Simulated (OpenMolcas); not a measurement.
# Ag⁵⁺: CASSCF terms and fine-structure levels, part 2 of 2

Wanted: the level scheme of Ag⁵⁺ from active-space wave functions.

OpenMolcas 26.06; ANO-RCC-MB, DKH2, active space 6 electrons in 5 orbitals (4d), orbitals: ground spin, each parity.

## Step 6: State interaction with spin-orbit coupling

Contents of a.inp:

```
&RASSI
NrOfJobIphs=3 5 30 22
1 2 3 4 5
1 2 3 4 5 6 7 8 9 10 11 12 13 14 15 16 17 18 19 20 21 22 23 24 25 26 27
28 29 30
1 2 3 4 5 6 7 8 9 10 11 12 13 14 15 16 17 18 19 20 21 22
IphNames
JOB001
JOB002
JOB003
EJob
SpinOrbit
DIPRint=1.0
SOCoupling=1000.0
Subsets=2
MEES
Property=10
'ANGMOM' 1 'ANGMOM' 2 'ANGMOM' 3 'MLTPL  1' 1 'MLTPL  1' 2 'MLTPL  1' 3
'AMFI' 1 'AMFI' 2 'AMFI' 3 'MLTPL  2' 6
SOProperty=3
'ANGMOM' 1 'ANGMOM' 2 'ANGMOM' 3
```

Standard output:

```text
SPIN-FREE ENERGIES:
  (Shifted by EMIN (a.u.) =      -5304.7174155585)

 SF State       Relative EMIN(au)   Rel lowest level(eV)    D:o, cm**(-1)      L_eff

     1             0.0000000000        0.0000000000              0.0000         2.0
     2             0.0000000000        0.0000000000              0.0000         2.0
     3             0.0000000000        0.0000000000              0.0000         2.0
     4             0.0000000000        0.0000000000              0.0000         2.0
     5             0.0000000000        0.0000000000              0.0000         2.0
     6             0.0841616522        2.2901552261          18471.3476         5.0
     7             0.0841616522        2.2901552261          18471.3476         5.0
     8             0.0841616522        2.2901552261          18471.3476         5.0
     9             0.0841616522        2.2901552261          18471.3476         5.0
    10             0.0841616522        2.2901552261          18471.3476         5.0
    11             0.0841616522        2.2901552261          18471.3476         5.0
    12             0.0841616522        2.2901552261          18471.3476         5.0
    13             0.0841616522        2.2901552261          18471.3476         5.0
    14             0.0841616522        2.2901552261          18471.3476         5.0
    15             0.0841616522        2.2901552261          18471.3476         5.0
    16             0.0841616522        2.2901552261          18471.3476         5.0
    17             0.0945620770        2.5731652010          20753.9770         1.0
    18             0.0945620770        2.5731652010          20753.9770         1.0
    19             0.0945620770        2.5731652010          20753.9770         1.0
    20             0.0967851934        2.6336592810          21241.8946         3.0
    21             0.0967851934        2.6336592810          21241.8946         3.0
    22             0.0967851934        2.6336592810          21241.8946         3.0
    23             0.0967851934        2.6336592810          21241.8946         3.0
    24             0.0967851934        2.6336592810          21241.8946         3.0
    25             0.0967851934        2.6336592810          21241.8946         3.0
    26             0.0967851934        2.6336592810          21241.8946         3.0
    27             0.1054519981        2.8694950500          23144.0384         4.0
    28             0.1054519981        2.8694950500          23144.0384         4.0
    29             0.1054519981        2.8694950500          23144.0384         4.0
    30             0.1054519981        2.8694950500          23144.0384         4.0
    31             0.1054519981        2.8694950500          23144.0384         4.0
    32             0.1054519981        2.8694950500          23144.0384         4.0
    33             0.1054519981        2.8694950500          23144.0384         4.0
    34             0.1054519981        2.8694950500          23144.0384         4.0
    35             0.1054519981        2.8694950500          23144.0384         4.0
    36             0.1262424783        3.4352328390          27707.0214         6.0
    37             0.1262424783        3.4352328390          27707.0214         6.0
    38             0.1262424783        3.4352328390          27707.0214         6.0
    39             0.1262424783        3.4352328390          27707.0214         6.0
    40             0.1262424783        3.4352328390          27707.0214         6.0
Eigenvalues of complex Hamiltonian:
   -----------------------------------
  (Shifted by EMIN (a.u.) =      -5304.7174155585)

 SO State       Relative EMIN(au)   Rel lowest level(eV)    D:o, cm**(-1)     J-value

     1            -0.0091403346        0.0000000000              0.0000         3.6
     2            -0.0091403346        0.0000000000              0.0000         3.9
     3            -0.0091403346        0.0000000000              0.0000         3.7
     4            -0.0091403346        0.0000000000              0.0000         3.6
     5            -0.0091403346        0.0000000000              0.0000         2.8
     6            -0.0091403346        0.0000000000              0.0000         3.8
     7            -0.0091403346        0.0000000000              0.0000         2.1
     8            -0.0091403346        0.0000000000              0.0000         2.3
     9            -0.0091403346        0.0000000000              0.0000         2.3
    10            -0.0006508156        0.2310115798           1863.2340         2.4
    11            -0.0006508156        0.2310115798           1863.2340         2.4
    12            -0.0006508156        0.2310115798           1863.2340         2.8
    13            -0.0006508156        0.2310115798           1863.2340         2.5
    14            -0.0006508156        0.2310115798           1863.2340         2.8
    15            -0.0006508156        0.2310115798           1863.2340         1.9
    16            -0.0006508156        0.2310115798           1863.2340         1.5
    17             0.0041266585        0.3610132721           2911.7684         1.5
    18             0.0041266585        0.3610132721           2911.7684         1.4
    19             0.0041266585        0.3610132721           2911.7684         1.7
    20             0.0041266585        0.3610132721           2911.7684         1.9
    21             0.0041266585        0.3610132721           2911.7684         1.3
    22             0.0070147639        0.4396026253           3545.6343         0.6
    23             0.0070147639        0.4396026253           3545.6343         0.7
    24             0.0070147639        0.4396026253           3545.6343         0.9
    25             0.0083820044        0.4768071346           3845.7089         0.0
    26             0.0788552932        2.3944830144          19312.8080         5.0
    27             0.0788552932        2.3944830144          19312.8080         5.1
    28             0.0788552932        2.3944830144          19312.8080         2.9
    29             0.0788552932        2.3944830144          19312.8080         5.0
    30             0.0788552932        2.3944830144          19312.8080         5.1
    31             0.0788552932        2.3944830144          19312.8080         4.7
    32             0.0788552932        2.3944830144          19312.8080         4.7
    33             0.0788552932        2.3944830144          19312.8080         5.5
    34             0.0788552932        2.3944830144          19312.8080         5.1
    35             0.0788552932        2.3944830144          19312.8080         4.6
    36             0.0788552932        2.3944830144          19312.8080         5.2
    37             0.0788552932        2.3944830144          19312.8080         5.7
    38             0.0788552932        2.3944830144          19312.8080         3.2
    39             0.0794911079        2.4117844152          19452.3532         3.4
    40             0.0794911079        2.4117844152          19452.3532         3.3
    41             0.0794911079        2.4117844152          19452.3532         3.1
Weights of the five most important spin-orbit-free states for each spin-orbit state.

 SO State  Total energy (au)           Spin-free states, spin, and weights
 -------------------------------------------------------------------------------------------------------
    1        -0.009140       4 2.0  0.3592    5 2.0  0.2502    3 2.0  0.1783    1 2.0  0.1026    2 2.0  0.0914
    2        -0.009140       4 2.0  0.4266    3 2.0  0.2729    5 2.0  0.1930    1 2.0  0.0489    2 2.0  0.0401
    3        -0.009140       4 2.0  0.4174    5 2.0  0.2698    3 2.0  0.1509    2 2.0  0.0920    1 2.0  0.0516
    4        -0.009140       3 2.0  0.4006    5 2.0  0.3224    1 2.0  0.1225    2 2.0  0.0898    4 2.0  0.0464
    5        -0.009140       1 2.0  0.2923    2 2.0  0.2824    4 2.0  0.1769    5 2.0  0.1298    3 2.0  0.1002
    6        -0.009140       3 2.0  0.4618    5 2.0  0.3970    1 2.0  0.0639    2 2.0  0.0381    4 2.0  0.0209
    7        -0.009140       1 2.0  0.4108    2 2.0  0.3909    5 2.0  0.0621    3 2.0  0.0601    4 2.0  0.0578
    8        -0.009140       2 2.0  0.3783    1 2.0  0.2967    4 2.0  0.1343    5 2.0  0.0919    3 2.0  0.0804
    9        -0.009140       1 2.0  0.3776    2 2.0  0.3639    4 2.0  0.1274    3 2.0  0.0617    5 2.0  0.0510
   10        -0.000651       5 2.0  0.3379    2 2.0  0.3116    3 2.0  0.1438    1 2.0  0.1325    4 2.0  0.0675
   11        -0.000651       5 2.0  0.4566    1 2.0  0.3133    2 2.0  0.1438    3 2.0  0.0447    4 2.0  0.0350
   12        -0.000651       5 2.0  0.3363    4 2.0  0.2509    2 2.0  0.1579    1 2.0  0.1449    3 2.0  0.1033
```

Time for these steps: 26 s (1 thread of Intel Xeon Platinum 8259CL at 2.50GHz (Skylake/Cascade Lake), shared host).

The roots that group into whole terms:

| configuration | term | E (cm⁻¹) |
| --- | --- | --- |
| 4d⁶ | ⁵D | 0.0 |
| 4d⁶ | ³H | 18471 |
| 4d⁶ | ³P | 20754 |
| 4d⁶ | ³F | 21242 |
| 4d⁶ | ³G | 23144 |

Fine-structure levels, from the RASSI matrices grouped by J:

```csv
Configuration,Term,J,E (cm⁻¹),Leading %
4d⁶,⁵D,4,0.0,98
4d⁶,⁵D,3,1863,99
4d⁶,⁵D,2,2912,98
4d⁶,⁵D,1,3546,98
4d⁶,⁵D,0,3846,98
4d⁶,³H,6,19313,97
4d⁶,³H,4,19452,56
4d⁶,³H,5,19802,84
4d⁶,³P,2,20662,98
4d⁶,³F,4,22361,59
4d⁶,³F,3,22665,80
```

The table of levels holds 11 of 19 computed; the rest, higher up, is left out.

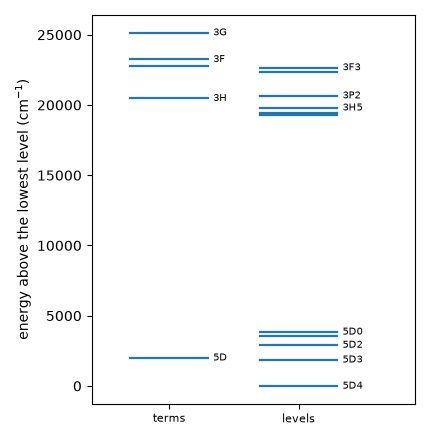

Terms (left) and the levels that spin-orbit coupling splits them into (right).

Orbitals of the lowest block:

| shell | space | energy (hartree) | mean occupation | ⟨r²⟩ (bohr²) |
| --- | --- | --- | --- | --- |
| 1s | inactive | -945.9894 | 2.000 | 0.00127 |
| 2s | inactive | -145.8323 | 2.000 | 0.0213 |
| 2p | inactive | -131.0672 | 6.000 | 0.0169 |
| 3s | inactive | -31.1201 | 2.000 | 0.153 |
| 3p | inactive | -26.1287 | 6.000 | 0.154 |
| 3d | inactive | -18.2439 | 10.000 | 0.141 |
| 4s | inactive | -7.5081 | 2.000 | 0.948 |
| 4p | inactive | -5.8716 | 6.000 | 1.11 |
| 4d | RAS2 |  | 6.000 | 2.34 |

The strongest lines between these levels (CASSCF energies, vacuum wavelengths; moments from the reference wave functions; branching within the model space):

| upper | lower | type | λ (nm) | A (s-1) | branching % |
| --- | --- | --- | --- | --- | --- |
| 4d⁶ ³F₃ | 4d⁶ ⁵D₄ | M1 | 441.2 | 4.71e-01 | 9.9 |
| 4d⁶ ³F₄ | 4d⁶ ⁵D₄ | M1 | 447.2 | 4.17e+00 | 78.4 |
| 4d⁶ ³F₄ | 4d⁶ ⁵D₄ | E2 | 447.2 | 3.93e-03 | 0.1 |
| 4d⁶ ³F₃ | 4d⁶ ⁵D₃ | M1 | 480.7 | 3.06e+00 | 64.3 |
| 4d⁶ ³F₄ | 4d⁶ ⁵D₃ | M1 | 487.9 | 5.88e-01 | 11.1 |
| 4d⁶ ³H₅ | 4d⁶ ⁵D₄ | M1 | 505 | 8.43e-03 | 68.0 |
| 4d⁶ ³H₅ | 4d⁶ ⁵D₄ | E2 | 505 | 5.66e-04 | 4.6 |
| 4d⁶ ³F₃ | 4d⁶ ⁵D₂ | M1 | 506.2 | 9.12e-01 | 19.2 |
| 4d⁶ ³H₄ | 4d⁶ ⁵D₄ | M1 | 514.1 | 1.57e+00 | 89.1 |
| 4d⁶ ³H₆ | 4d⁶ ⁵D₄ | E2 | 517.8 | 5.12e-04 | 100.0 |
| 4d⁶ ³P₂ | 4d⁶ ⁵D₃ | M1 | 532 | 6.39e+00 | 90.1 |
| 4d⁶ ³H₄ | 4d⁶ ⁵D₃ | M1 | 568.5 | 1.90e-01 | 10.8 |
| 4d⁶ ³P₂ | 4d⁶ ⁵D₁ | M1 | 584.2 | 6.98e-01 | 9.8 |
| 4d⁶ ³F₃ | 4d⁶ ³H₄ | M1 | 3113 | 3.10e-01 | 6.5 |
| 4d⁶ ³F₄ | 4d⁶ ³H₄ | M1 | 3438 | 4.32e-01 | 8.1 |
| 4d⁶ ³F₄ | 4d⁶ ³H₅ | M1 | 3908 | 1.23e-01 | 2.3 |
| 4d⁶ ⁵D₃ | 4d⁶ ⁵D₄ | M1 | 5367 | 2.24e-01 | 100.0 |
| 4d⁶ ⁵D₂ | 4d⁶ ⁵D₃ | M1 | 9537 | 7.36e-02 | 100.0 |
| 4d⁶ ⁵D₁ | 4d⁶ ⁵D₂ | M1 | 15780 | 2.37e-02 | 100.0 |
| 4d⁶ ³H₅ | 4d⁶ ³H₆ | M1 | 20430 | 2.54e-03 | 20.5 |
| 4d⁶ ³H₅ | 4d⁶ ³H₄ | M1 | 28570 | 7.85e-04 | 6.3 |
| 4d⁶ ⁵D₀ | 4d⁶ ⁵D₁ | M1 | 33330 | 4.31e-03 | 100.0 |

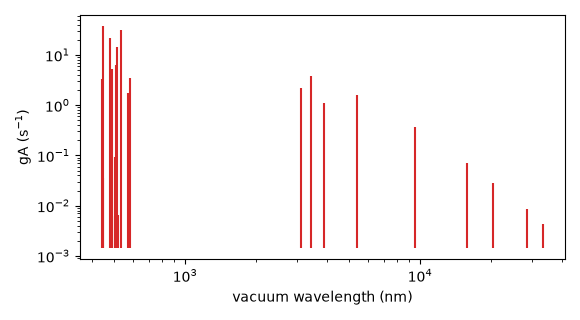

The lines as sticks of height gA, A times the degeneracy of the upper level: electric dipole blue, forbidden lines red.

## Step 7: Comparison with measured levels

A. CASSCF

Energies in cm⁻¹ above each method's lowest level; measured values from measured levels as listed in Gamrath, thesis, University of Mons (2023).

| level | A | measured |
| --- | --- | --- |
| 4d⁶ ⁵D₄ | 0.0 | 0.0 |
| 4d⁶ ⁵D₃ | 1863 | 2692 |
| 4d⁶ ⁵D₂ | 2912 | 3953 |
| 4d⁶ ⁵D₁ | 3546 | 4941 |
| 4d⁶ ⁵D₀ | 3846 | 5380 |
| 4d⁶ ³H₆ | 19313 | 21512 |
| 4d⁶ ³H₄ | 19452 |  |
| 4d⁶ ³H₅ | 19802 | 21812 |
| 4d⁶ ³P₂ | 20662 | 21042 |
| 4d⁶ ³F₄ | 22361 |  |
| 4d⁶ ³F₃ | 22665 |  |

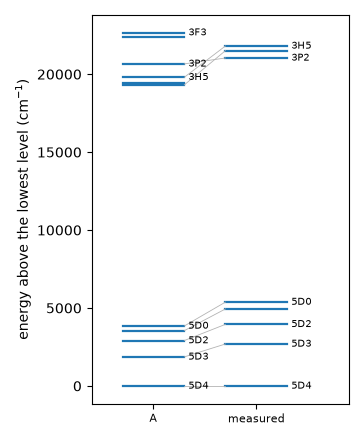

The same levels, method by method, beside the measured ones.

Mean absolute deviation from the 7 measured excited levels that all methods hold: A 1300 cm⁻¹. Up to 3 pairs a method lay far off the configuration's other pairs, were taken for wrong labels and left out, so the means can look smaller than they are.

## Step 8: Results

This closing draws on all 2 parts.

```
                                                                                   quantity                                          value
                                                                                     method                                         CASSCF
                                                                               lowest level          4d⁶ ⁵D₄, 98 % of that term, g = 1.496
                                                                ground level listed by NIST                                            5D4
                                                                        first excited level                           4d⁶ ⁵D₃ at 1863 cm⁻¹
                                                               lowest level of another term                          4d⁶ ³H₆ at 19313 cm⁻¹
                                                    spin-orbit lowering of the lowest level                                      2006 cm⁻¹
strongest of the lines computed, by gA (one parity, so forbidden lines), at CASSCF energies  4d⁶ ³F₄ → 4d⁶ ⁵D₄, 447.2 nm, A = 4.17e+00 s⁻¹
```

In words: The multiplet ⁵D is inverted; its intervals divided by the larger J differ by 46 % of their mean, where Landé's rule for pure LS coupling makes them equal. The computed levels miss the measured ones by 1300 cm⁻¹ on average. Only the configurations of the active space and the roots asked for are present. The triplets, singlets rest on orbitals optimised for another spin in at least one step, which raises them against the optimised states. Not all states of the active space went into the spin-orbit step. The basis is small and contracted for the neutral atom, so it is rough for this charge. Only valence configurations of the active space appear, up to the ionisation limit; * or ° marks odd parity.
